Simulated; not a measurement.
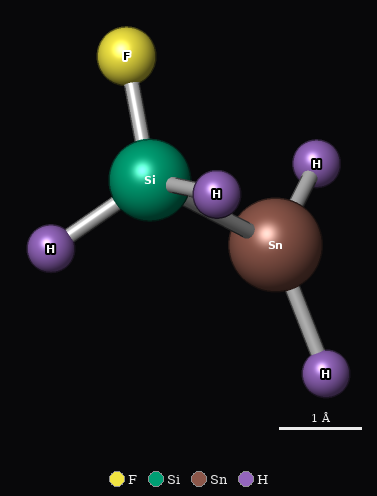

Figure 1. The input geometry (ball-and-stick view, seen at a tilt). Sticks mark near contacts. Bond lengths as drawn: F–Si 1.58 Å, H–Si 1.48 Å, H–Sn 1.70 Å and Si–Sn 2.63 Å.

Run report: SnSiH4F (charge +1), single-point calculation

- system: SnSiH4F, charge +1
- method: RHF-CCSD(T), frozen core/def2-TZVPP

The geometry comes from this level: PBE0-D4/def2-TZVP.

### Log
```
Functional definition: HF
  name "HF"
  cite "Fock, Z. Phys. 61, 126 (1930) doi:10.1007/BF01340294"
  parent pbe
  exchange = exact_x
  correlation = 0
1220 factors; integrals over basis functions are off by at most 1.5e-3 eV
mean field evaluation 1: about -16427.2064 eV, gradient 5.4e1 eV
mean field evaluation 2: about -16427.3590 eV, gradient 5.4e1 eV
mean field evaluation 4: about -16432.5580 eV, gradient 3.1e0 eV
mean field evaluation 8: about -16432.6295 eV, gradient 2.3e-1 eV
mean field evaluation 16: about -16430.4314 eV, gradient 4.0e1 eV
mean field -16432.62976160 eV, -603.8880053022 hartree, gradient 7.1e-6 eV, S^2 0.000000; 0 other end points of the search recorded, 0 dependent functions left out
10 core orbitals not correlated: weight in the atoms' cores, before any rotation towards them, 1.000 or more for the frozen orbitals, at most 0.000 for the correlated occupied ones
reference -16432.62976160 eV, -603.8880053022 hartree; 14, 14 occupied and 155, 155 virtual orbitals, 1220 factors
second order -18.21986284 eV of doubles, -0.00000000 eV of singles
cycle   1  -18.30485096 eV  change   -8.5e-2 eV  update   1.0e-1
cycle   2  -18.78297188 eV  change   -4.8e-1 eV  update   3.1e-2
cycle   3  -18.87933210 eV  change   -9.6e-2 eV  update   1.7e-2
cycle   4  -18.86932953 eV  change    1.0e-2 eV  update   4.1e-3
cycle   5  -18.86635511 eV  change    3.0e-3 eV  update   1.7e-3
cycle   6  -18.86685757 eV  change   -5.0e-4 eV  update   5.6e-4
cycle   7  -18.86683354 eV  change    2.4e-5 eV  update   2.3e-4
cycle   8  -18.86673982 eV  change    9.4e-5 eV  update   8.6e-5
cycle   9  -18.86675124 eV  change   -1.1e-5 eV  update   3.7e-5
cycle  10  -18.86678276 eV  change   -3.2e-5 eV  update   1.3e-5
```

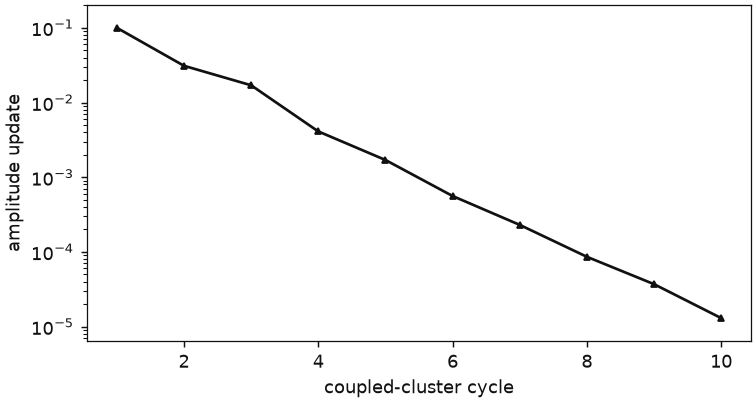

Figure 2. Convergence of the coupled-cluster equations: amplitude update against the coupled-cluster cycle. The residual falls at every step.

```
perturbative correction -0.51345603 eV, -0.0188691611 hartree
Total energy: -16452.01000039 eV, -604.6002159413 hartree
```

The run was set up as follows.

### Input file
```yaml
crystal:
  periodic: [false, false, false]
  atoms:
    - {symbol: F, position_ang: [-2.137566, -0.452037, 0.321608]}
    - {symbol: Si, position_ang: [-0.984542, -0.191277, -0.722703]}
    - {symbol: Sn, position_ang: [1.136397, 0.222120, 0.770363]}
    - {symbol: H, position_ang: [-0.661436, -1.390131, -1.519663]}
    - {symbol: H, position_ang: [-1.173857, 1.065374, -1.472248]}
    - {symbol: H, position_ang: [1.135384, 0.190488, 2.469307]}
    - {symbol: H, position_ang: [2.685619, 0.555462, 0.153335]}
basis:
  gaussian: {orbitals: def2-TZVPP}
total_charge: 1
correlation: {method: ccsd_t}
```

Launched with:
```bash
dft run in.yaml --threads 2 --pin off --events-out ev --progress --plain --max-ram 4352MiB
```

### Key numbers

| quantity | value |
| --- | --- |
| outcome | converged |
| total energy | −16452.0100 eV |
| mean-field energy | −16432.6298 eV |
| CCSD correlation | −18.8668 eV |
| (T) correction | −0.5135 eV |
| T1 diagnostic | 0.013 |
| SCF solution under orbital rotations | stable |
| hardware | 2 threads of Intel Xeon @ 2.50GHz, 180 GiB of memory available, shared host |
| wall time | 75 s (CPU time 2.4 min) |
| peak memory | 1.8 GiB |
